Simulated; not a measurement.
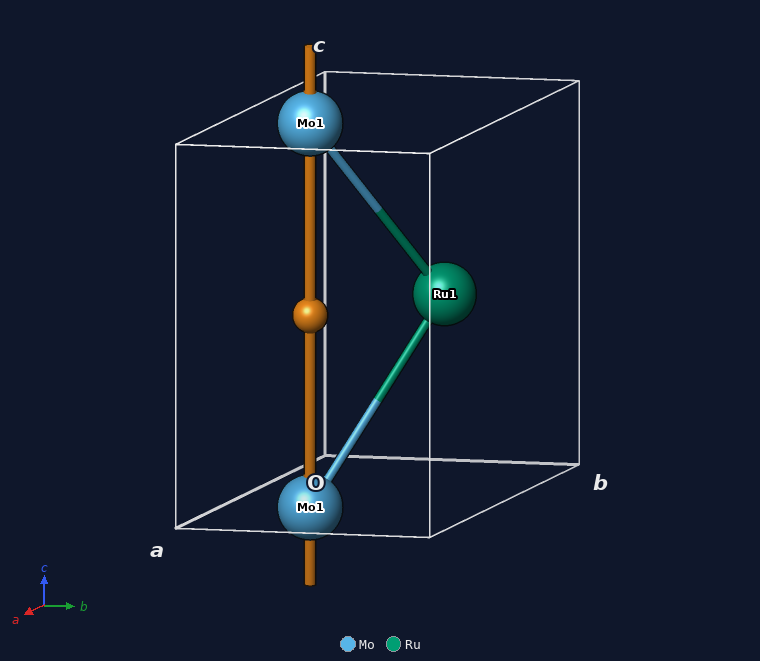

Crystal: MoRu, the input geometry of an electronic-structure calculation (not necessarily at equilibrium). The coloured rod is the axis of a symmetry operation of the crystal, the small sphere its inversion point. The drawing is computed from the coordinates (standard cell, symmetry found to 0.002 Å).

a = 2.777 Å, b = 2.777 Å, c = 4.464 Å, α = 90.00°, β = 90.00°, γ = 120.00°.

```
atom       x       y       z
 Mo1  0.6667  0.3333  0.0000
 Ru1  0.3333  0.6667  0.5000
```

Take the operation x, y, z → −y+1, x−y, −z+1.

Q: What kind of operation is it, and where does it lie?

A: It is a −6 rotoinversion axis with its inversion point at (2/3, 1/3, 1/2), along [0 0 1].

Q: Onto which atom does it carry each atom (up to whole multiples of a, b and c)?

A: Mo1 → Mo1, Ru1 → Ru1.

Q: What is the crystal's space group?

A: No. 187, P-6m2.

Run time: the LDA single point behind this (2 atoms in its input) needed 16 s on one thread (processor not recorded). The program was a development build.
